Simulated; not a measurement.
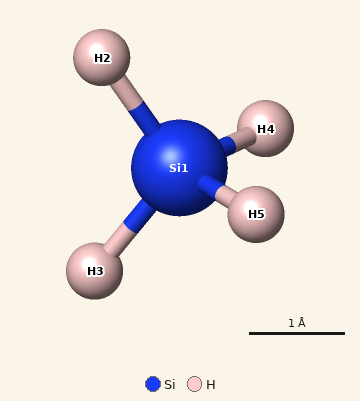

**Figure 1.** The input geometry (ball-and-stick view, seen at a tilt; atoms are numbered from 1 in the order of the input). Bond lengths as drawn: H–Si 1.48 Å.

# Single-point calculation of SiH$_{4}$

SiH$_{4}$, computed with RKS B3LYP-D4/def2-TZVPP.

The geometry comes from this level: PBE0-D4/def2-TZVP.

The program's output
```
Functional definition: B3LYP
  name "B3LYP"
  cite "Stephens, Devlin, Chabalowski & Frisch, J. Phys. Chem. 98, 11623 (1994) doi:10.1021/j100096a001"
  cite "Becke, Phys. Rev. A 38, 3098 (1988) doi:10.1103/PhysRevA.38.3098"
  cite "Lee, Yang & Parr, Phys. Rev. B 37, 785 (1988) doi:10.1103/PhysRevB.37.785"
  cite "Vosko, Wilk & Nusair, Can. J. Phys. 58, 1200 (1980) doi:10.1139/p80-159"
  parameter a0 = 0.2
  parameter ax = 0.72
  parameter ac = 0.81
  exchange = (1 - a0 - ax)*slater_x + ax*b88_x + a0*exact_x
  correlation = (1 - ac)*vwn_rpa_c + ac*lyp_c
527 factors; their error is unknown
mean field evaluation 1: about -7943.0306 eV, gradient 1.1e1 eV
mean field evaluation 2: about -7943.3775 eV, gradient 5.1e0 eV
mean field evaluation 4: about -7943.4603 eV, gradient 9.7e-2 eV
mean field evaluation 8: about -7943.4701 eV, gradient 1.3e-3 eV
mean field -7943.47009466 eV, -291.9171417012 hartree, gradient 4.1e-5 eV, S^2 0.000000; 0 other end points of the search recorded, 0 dependent functions left out
reference -7943.47030532 eV, -291.9171494428 hartree; 9, 9 occupied and 89, 89 virtual orbitals, 527 factors
Total energy: -7943.53897092 eV, -291.9196728572 hartree
```

This output came from the following input.

The input
```yaml
crystal:
  periodic: [false, false, false]
  atoms:
    - {symbol: Si, position_ang: [1.985080, -0.723799, -0.170722]}
    - {symbol: H, position_ang: [1.654104, 0.661466, 0.248700]}
    - {symbol: H, position_ang: [0.824375, -1.611346, 0.092793]}
    - {symbol: H, position_ang: [2.300844, -0.739564, -1.621374]}
    - {symbol: H, position_ang: [3.160988, -1.205747, 0.597001]}
basis:
  gaussian: {orbitals: def2-TZVPP}
hamiltonian: {xc: {name: B3LYP}, dispersion: d4}
```

Run as:
```bash
dft run in.yaml --threads 4 --pin off --events-out ev --progress --plain --max-ram 9574MiB
```

Summary

```csv
quantity,value
outcome,converged
total energy,−7943.5390 eV
mean-field energy,−7943.4703 eV
dispersion energy,−0.0687 eV
SCF solution under orbital rotations,stable
hardware,"4 threads of AMD EPYC, 31 GiB of memory available, shared host"
peak memory,0.48 GiB
```

Cost: the B3LYP-D4/def2-TZVPP run behind this (5 atoms in its input) took 0.25 s of wall time on 4 threads of AMD EPYC 9R45. The machine was shared, and the program was a development build.
